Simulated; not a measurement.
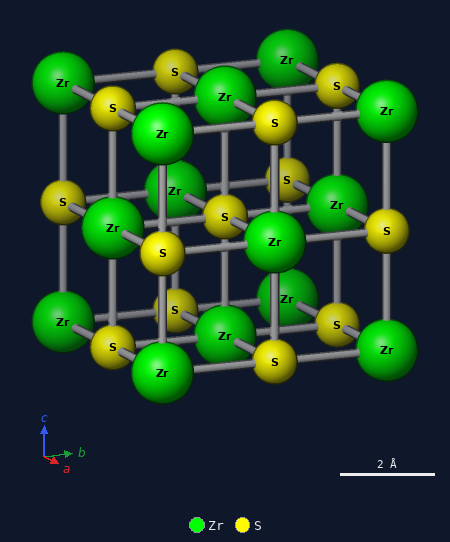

*The input geometry (ball-and-stick view of the cell of the calculation, seen slightly off an axis).*

Near neighbours in the crystal (not all of them lie inside the picture): Zr has 6 S at 2.61 Å; S has 6 Zr at 2.61 Å.

**Run report: ZrS, geometry relaxation**

ZrS (Fm-3m, 8 atoms in the cell), computed with DFT PBE, scalar-relativistic, plane waves, PAW, no spin polarisation.

The structure derives from an entry of the Crystallography Open Database. It belongs to a series of runs on one base structure; here: 0 of 4 Zr sites taken by Mn, cell and atoms relaxed.

The input
```yaml
crystal:
  lattice:
    - [5.2285202027, 0.0, 0.0]
    - [0.0, -5.2285202027, 0.0]
    - [0.0, 0.0, -5.2285202027]
  atoms:
    - { symbol: Zr, position: [0.0, 1.0, 1.0] }
    - { symbol: Zr, position: [0.5, 0.5, 1.0] }
    - { symbol: Zr, position: [0.5, 1.0, 0.5] }
    - { symbol: Zr, position: [0.0, 0.5, 0.5] }
    - { symbol: S, position: [0.5, 0.0, 0.0] }
    - { symbol: S, position: [0.0, 0.5, 0.0] }
    - { symbol: S, position: [0.0, 0.0, 0.5] }
    - { symbol: S, position: [0.5, 0.5, 0.5] }
basis:
  ecutwfc: 420
kpoints:
  mp_grid: { grid: [8, 8, 8] }
hamiltonian:
  xc: pbe
scf:
  occupations: { method: gaussian, width: 0.1 }
output:
  forces: true
  stress: true
  eigenvalues: true
relax:
  adjacent_minimum: "off"
  f_tol: 0.015
  max_steps: 60
  cell: { stress_tol: 0.15 }
```

Hardware: 1 thread of Arm Neoverse V2, 112 GiB of memory available, shared host.

Launched with:
```bash
dft run input.yaml --threads 1 --pin off --max-ram 2560MiB --backend cpu --events-out ev --progress --plain --runs-dir out
```

Output
```
Engine: dft, aarch64-unknown-linux-gnu
Pseudopotentials: kind: paw
Pseudopotential: Zr, paw, valence charge 12, recommended cutoff 420 eV (normal), Zr.paw
Pseudopotential: S, paw, valence charge 6, recommended cutoff 420 eV (normal), S.paw
Functional definition: PBE
  parameter kappa = 0.804
  parameter beta = 0.06672455060314922
  exchange = pbe_x(kappa = kappa, mu = beta*pi^2/3)
  correlation = pbe_c(beta = beta)
Crystal: 8 atoms, lattice volume = 142.934 Å³
Basis set: ecut = 420 eV, 2801 PW (Γ), exchange–correlation on 72×72×72 points (8 copies of the dense FFT grid, shifted against one another)
Bands: 44, of which v1, the nominal top of the filled ones, is band 36 counted from 1 (35 counted from 0)
Symmetry: 192 space group operations
Space group: Fm-3m (ITA 225), of the structure as read, at distance tolerance 5.2e-5 Å
k-points: 35 of 512
Non-local potential: Zr, projectors of the file, l = 0: 3, l = 1: 2, l = 2: 2, l = 3: 2
Non-local potential: S, projectors of the file, l = 0: 2, l = 1: 2, l = 2: 2
PAW form: soft (Blöchl's): semilocal exchange-correlation on the pseudo side does not see the compensation charge
PAW one-centre angular grid: Zr, 590 points (default); XC on 64 Gauss nodes
PAW one-centre angular grid: S, 110 points (default); XC on 64 Gauss nodes
Initial density: superposition of atomic densities (neutral atoms: chi_scale 0, normalization atom), corrected by the library's trained network
Initial wavefunctions: pseudopotential atomic-orbital guess
Functional: x = pbe(κ = 0.804, μ = 0.2195149727645171), c = pbe(β = 0.06672455060314922)
SCF iter   1: F=—  HF=-20354.747961 eV  |F-HF|=—  |Δ(HF+E_count)|=         —  Δρ=1.52e-3  dr2=2.48e-3  ethr=1.77e-3  ⟨swp⟩=5.7  Hψ=5836  notcnv=0
preconditioner: auto → Kerker (q_TF=auto, 2.434 Å⁻¹)  [metal: Δε(μ)=0.030 eV  Ē_g=7.852 eV  σ=0.100 eV  W_gap=0.17  n_scr=32 (ndim 8)  ℏωp=19.6 eV  f_vac=0.000  D(μ)=6.39/eV (n_scr^D=56)]
SCF iter   2: F=—  HF=-20354.742086 eV  |F-HF|=—  |Δ(HF+E_count)|=   5.88e-3  Δρ=8.29e-4  dr2=7.81e-4  ethr=3.45e-6  ⟨swp⟩=2.2  Hψ=3033  notcnv=0
SCF iter   3: F=—  HF=-20354.742568 eV  |F-HF|=—  |Δ(HF+E_count)|=   4.82e-4  Δρ=1.43e-4  dr2=3.28e-5  ethr=1.08e-6  ⟨swp⟩=3.0  Hψ=2863  notcnv=0
SCF iter   4: F=—  HF=-20354.742982 eV  |F-HF|=—  |Δ(HF+E_count)|=   4.14e-4  Δρ=3.61e-5  dr2=1.37e-6  ethr=4.56e-8  ⟨swp⟩=2.0  Hψ=2170  notcnv=0
SCF iter   5: F=—  HF=-20354.742982 eV  |F-HF|=—  |Δ(HF+E_count)|=   4.06e-7  Δρ=1.36e-5  dr2=1.47e-7  ethr=1.90e-9  ⟨swp⟩=2.2  Hψ=2085  notcnv=0
SCF iter   6: F=-20354.742983 eV  HF=-20354.742983 eV  |F-HF|=3.09e-9  |Δ(HF+E_count)|=   1.27e-7  Δρ=2.46e-6  dr2=7.18e-9  ethr=1.39e-10  ⟨swp⟩=7.1  Hψ=5474  notcnv=0
SCF 1 converged in 6 iterations: F = -20354.742983 eV  dr2 = 7.18e-9
  greatest PAW one-centre occupation: 0.996 electrons in one spin orbital (limit 2), on the Zr atom at site 3 (counted from 0), in its partial waves of l = 0
relax step   1: F+E_penalty+E_count = -20354.74298257 eV  Δ(F+E_penalty+E_count) = +0.000e0 eV  max|allowed force component| = 4.173e-29 eV/Å  Δτ_max = 0.0000 Å  P = -0.041 GPa  Ω = 142.934 Å³  (6 SCF iters, dr2 threshold 1.00e-7 eV, accepted)
Initial density: handed on by an earlier stage of this run
Initial wavefunctions: pseudopotential atomic-orbital guess (no wavefunctions were taken with the density)
iter 1 solved again at ethr=1.27e-8 eV; its pass at ethr=3.10e-3 eV (dr2=9.16e-6 eV) is discarded
SCF iter   1: F=—  HF=-20354.742566 eV  |F-HF|=—  |Δ(HF+E_count)|=         —  Δρ=5.77e-6  dr2=1.81e-8  ethr=1.27e-8  ⟨swp⟩=4.2  Hψ=10733  notcnv=0
preconditioner: auto → Kerker (q_TF=auto, 2.434 Å⁻¹)  [metal: Δε(μ)=0.030 eV  Ē_g=7.843 eV  σ=0.100 eV  W_gap=0.17  n_scr=32 (ndim 8)  ℏωp=19.6 eV  f_vac=0.000  D(μ)=6.39/eV (n_scr^D=56)]
SCF iter   2: F=—  HF=-20354.742983 eV  |F-HF|=—  |Δ(HF+E_count)|=   4.16e-4  Δρ=2.92e-6  dr2=4.55e-9  ethr=2.51e-11  ⟨swp⟩=3.1  Hψ=4079  notcnv=0
SCF iter   3: F=—  HF=-20354.742983 eV  |F-HF|=—  |Δ(HF+E_count)|=   3.72e-9  Δρ=1.97e-6  dr2=2.30e-9  ethr=6.32e-12  ⟨swp⟩=1.0  Hψ=1541  notcnv=0
SCF iter   4: F=-20354.742983 eV  HF=-20354.742983 eV  |F-HF|=7.28e-11  |Δ(HF+E_count)|=   3.02e-9  Δρ=3.17e-7  dr2=4.62e-11  ethr=1.00e-12  ⟨swp⟩=3.2  Hψ=5646  notcnv=0
SCF 2 converged in 4 iterations: F = -20354.742983 eV  dr2 = 4.62e-11
relax step   2: F+E_penalty+E_count = -20354.74298257 eV  Δ(F+E_penalty+E_count) = -1.462e-9 eV  max|allowed force component| = 4.237e-29 eV/Å  Δτ_max = 0.0000 Å  P = -0.041 GPa  Ω = 142.934 Å³  stress off target by 4.06e-2 GPa  SCF on the basis re-selected at this cell (its energy is not comparable with the rows above)  (4 SCF iters)
```

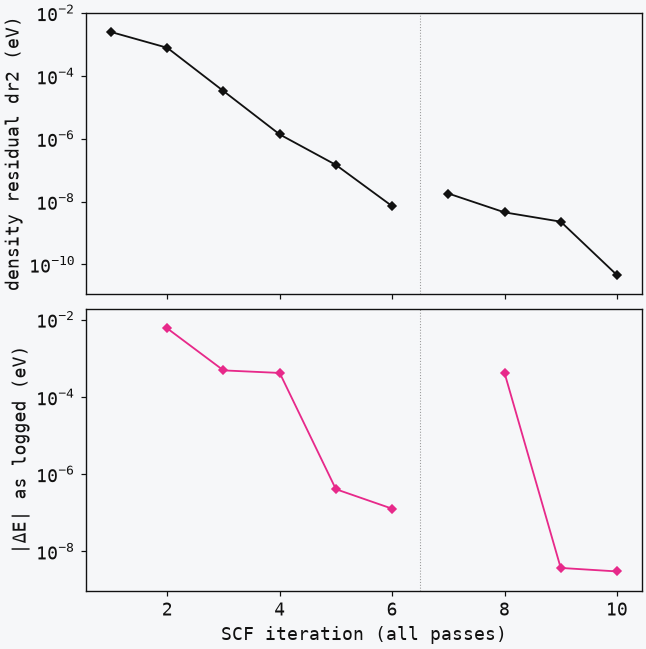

*Convergence of the self-consistent field: density residual dr2 and size of the energy change against the SCF iteration. The dotted lines part the SCF passes of the relaxation: geometry steps, rejected trials and re-solves on a re-selected basis.*

The passes take 6 and 4 iterations.

```
basis re-selected at this cell: Δ(F+E_penalty+E_count) = -1.462e-9 eV, ΔP = +0.000 GPa vs the last step (what re-selecting the basis moved, of the pressure what is left beyond the Pulay correction that the steps carried, after the strain that the cell walked since its last selection, with what the two solves' SCF thresholds leave and, on support functions, any second-order correction that the steps lacked; it is no measure of the basis error at this ecutwfc). This SCF's stress stands 4.06e-2 GPa from its target on what of the cell is left free (relax.cell.stress_tol is 1.50e-1 GPa) and its largest allowed force component is 4.24e-29 eV/Å (relax.f_tol is 1.50e-2 eV/Å): within both
SCF converged after 4 iterations
Free energy (F): -20354.742983 eV
Harris-Foulkes:  -20354.742983 eV  (|F-HF|=7.28e-11)
Internal energy: -20354.711044 eV  (E = F + TS)
E sigma→0 (E₀):  -20354.727013 eV
Entropy (-TS):   -0.031938 eV (-3.992 meV/atom)
Fermi energy:    14.863222 eV
--- Per-component energies (eV) ---
  E_band       = -276.246905
  E_kinetic    = 1780.072313
  E_local      = -2767.694536  (includes V_loc(G=0)·N_el)
  E_nonlocal   = 430.998880
  E_hartree    = 874.171758
  E_xc         = -1044.513935
  E_vxc        = -1126.823741  (∫ρ·V_xc dr)
  E_paw        = -14217.693133  (= ΣΔE_a)
  E_vpaw       = -341.143597  (= ΣTr[D̂ρ^β])
  E_aug_tail   = 0.000109  (compensation charges beyond the density's cutoff)
  E_ewald      = -5410.052500
  E_smearing   = -0.031938  (= −TS)
  E_closure    = 0.000000  (closes the sum)
  Σ components = -20354.742983   (vs F -20354.742983, Δ=0.00e0)
--- Forces (eV/Å), atoms counted from 1 ---
  atom   1  Zr     0.00000000     0.00000000     0.00000000
  atom   2  Zr    -0.00000000    -0.00000000     0.00000000
  atom   3  Zr     0.00000000     0.00000000     0.00000000
  atom   4  Zr     0.00000000    -0.00000000     0.00000000
  atom   5  S      0.00000000    -0.00000000     0.00000000
  atom   6  S      0.00000000    -0.00000000    -0.00000000
  atom   7  S      0.00000000    -0.00000000    -0.00000000
  atom   8  S      0.00000000    -0.00000000     0.00000000
  max |Σ_I F_I| component: 4.46e-29 eV/Å
--- Stress (GPa, compression-positive) ---
       -0.040586       0.000000      -0.000000
       -0.000000      -0.040586       0.000000
       -0.000000      -0.000000      -0.040586
  P = ⅓ Tr σ = -0.0406 GPa (-0.406 kbar)
--- Band table (eV; the first three rows and the last of 35) ---
  k-point 0: bands = ["-35.1616", "-35.1255", "-35.1255", "-35.1255", "-13.4116", "-13.4116", "-13.4116", "-13.2421", "-13.2421", "-13.2421", "-13.2421", "-13.2421", "-13.2421", "-13.1299", "-13.1299", "-13.1299", "-1.1099", "-0.2572", "-0.2572", "-0.2572", "8.5204", "8.5204", "8.5204", "10.3151", "10.3151", "10.3151", "10.3151", "10.3151", "10.3151", "11.2557", "11.2557", "11.2557", "11.3357", "11.3357", "11.3357", "13.4414", "13.4414", "13.4414", "14.1232", "14.1232", "15.3217", "15.3217", "15.3217", "16.7716"]
  k-point 1: bands = ["-35.1602", "-35.1269", "-35.1255", "-35.1255", "-13.4052", "-13.4052", "-13.4037", "-13.2486", "-13.2486", "-13.2446", "-13.2446", "-13.2378", "-13.2378", "-13.1437", "-13.1342", "-13.1342", "-1.0432", "-0.2453", "-0.2142", "-0.2142", "8.3910", "8.5345", "8.5345", "9.9807", "9.9807", "10.0074", "10.0074", "10.3096", "10.3096", "10.6552", "11.1133", "11.1133", "11.3949", "11.8148", "11.8148", "13.3259", "13.7213", "13.7213", "14.1623", "14.6607", "15.2676", "15.5951", "15.5951", "17.0794"]
  k-point 2: bands = ["-35.1562", "-35.1307", "-35.1254", "-35.1254", "-13.3870", "-13.3870", "-13.3801", "-13.2671", "-13.2671", "-13.2507", "-13.2507", "-13.2257", "-13.2257", "-13.1816", "-13.1464", "-13.1464", "-0.8628", "-0.2320", "-0.1070", "-0.1070", "8.1314", "8.5830", "8.5830", "9.3790", "9.3790", "9.5083", "9.5083", "9.6206", "10.3050", "10.3050", "10.8345", "10.8345", "11.5693", "12.7096", "12.7096", "13.0223", "14.2758", "14.3953", "14.3953", "15.1183", "15.4154", "16.0765", "16.0765", "16.6444"]
  k-point 34: bands = ["-35.1341", "-35.1341", "-35.1341", "-35.1341", "-13.4909", "-13.4909", "-13.4909", "-13.4909", "-13.1614", "-13.1614", "-13.1614", "-13.1614", "-13.1614", "-13.1614", "-13.1614", "-13.1614", "0.4718", "0.4718", "0.4718", "0.4718", "6.7345", "6.7345", "6.7345", "6.7345", "8.7888", "8.7888", "8.7888", "8.7888", "8.7888", "8.7888", "8.7888", "8.7888", "16.3017", "16.3017", "16.3017", "16.3017", "16.3017", "16.3017", "16.3017", "16.3017", "16.6245", "16.6245", "16.6245", "16.6245"]
--- Relaxed structure (1 steps of the walk, 1 accepted, 1 SCFs on fresh bases) ---
  F+E_penalty+E_count = -20354.74298257 eV   max|allowed force component| = 4.237e-29 eV/Å   (the final SCF, on the basis selected at the relaxed cell)
  cell:  # Å, volume = 142.9343 Å³
    - [5.2285202027, 0.0, 0.0]
    - [0.0, -5.2285202027, 0.0]
    - [0.0, 0.0, -5.2285202027]
  atoms:
    - { symbol: Zr, position: [0.0, 1.0, 1.0] }
    - { symbol: Zr, position: [0.5, 0.5, 1.0] }
    - { symbol: Zr, position: [0.5, 1.0, 0.5] }
    - { symbol: Zr, position: [0.0, 0.5, 0.5] }
    - { symbol: S, position: [0.5, 0.0, 0.0] }
    - { symbol: S, position: [0.0, 0.5, 0.0] }
    - { symbol: S, position: [0.0, 0.0, 0.5] }
    - { symbol: S, position: [0.5, 0.5, 0.5] }
```

Trajectory as extended XYZ (Å, eV, eV/Å), 2 frames, from step=1 to step=2
```
8
Lattice="5.2285 0.0000 0.0000 0.0000 -5.2285 0.0000 0.0000 0.0000 -5.2285" Properties=species:S:1:pos:R:3:forces:R:3 step=1 energy=-20354.74298 pressure_GPa=-0.04
Zr    0.0000   -5.2285   -5.2285    0.0000   0.0000   0.0000
Zr    2.6143   -2.6143   -5.2285    0.0000   0.0000   0.0000
Zr    2.6143   -5.2285   -2.6143    0.0000   0.0000   0.0000
Zr    0.0000   -2.6143   -2.6143    0.0000   0.0000   0.0000
S     2.6143    0.0000    0.0000    0.0000   0.0000   0.0000
S     0.0000   -2.6143    0.0000    0.0000   0.0000   0.0000
S     0.0000    0.0000   -2.6143    0.0000   0.0000   0.0000
S     2.6143   -2.6143   -2.6143    0.0000   0.0000   0.0000
8
Lattice="5.2285 0.0000 0.0000 0.0000 -5.2285 0.0000 0.0000 0.0000 -5.2285" Properties=species:S:1:pos:R:3:forces:R:3 step=2 energy=-20354.74298 pressure_GPa=-0.04
Zr    0.0000   -5.2285   -5.2285    0.0000   0.0000   0.0000
Zr    2.6143   -2.6143   -5.2285    0.0000   0.0000   0.0000
Zr    2.6143   -5.2285   -2.6143    0.0000   0.0000   0.0000
Zr    0.0000   -2.6143   -2.6143    0.0000   0.0000   0.0000
S     2.6143    0.0000    0.0000    0.0000   0.0000   0.0000
S     0.0000   -2.6143    0.0000    0.0000   0.0000   0.0000
S     0.0000    0.0000   -2.6143    0.0000   0.0000   0.0000
S     2.6143   -2.6143   -2.6143    0.0000   0.0000   0.0000
```

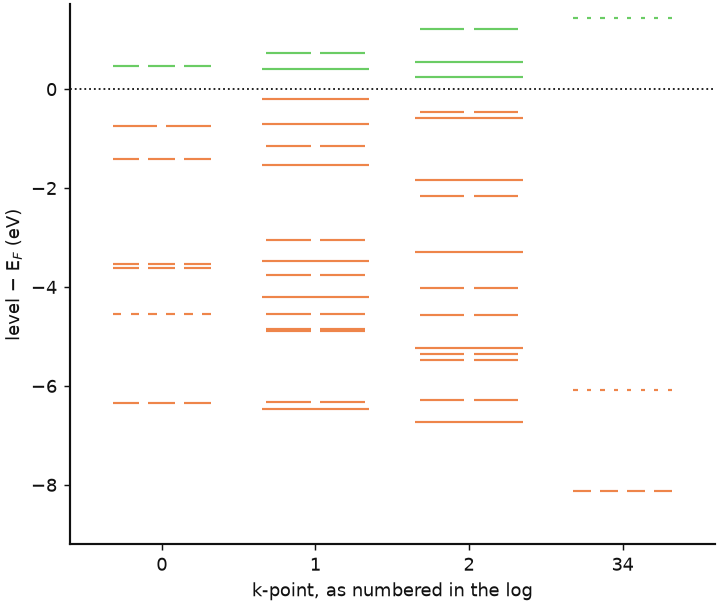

*Kohn–Sham levels near the Fermi level (dotted) at the few k-points that the log prints; levels within 0.02 eV of each other stand side by side.*

The system is metallic on the full mesh.

Summary

- outcome: converged
- space group (tolerance 0.01 Å): Fm-3m (225)
- electrons treated: 72
- free energy: −20354.7430 eV
- Fermi energy: 14.863 eV
- gap on the k-point mesh: none (metallic)
- pressure: −0.04 GPa
- final volume: 142.93 Å³
- largest force (length of the vector) at the end: under 0.001 eV/Å
- final cell: a = 5.229 Å, b = 5.229 Å, c = 5.229 Å, α = 90.00°, β = 90.00°, γ = 90.00°
- wall time: 28 s
- peak memory: 0.47 GiB
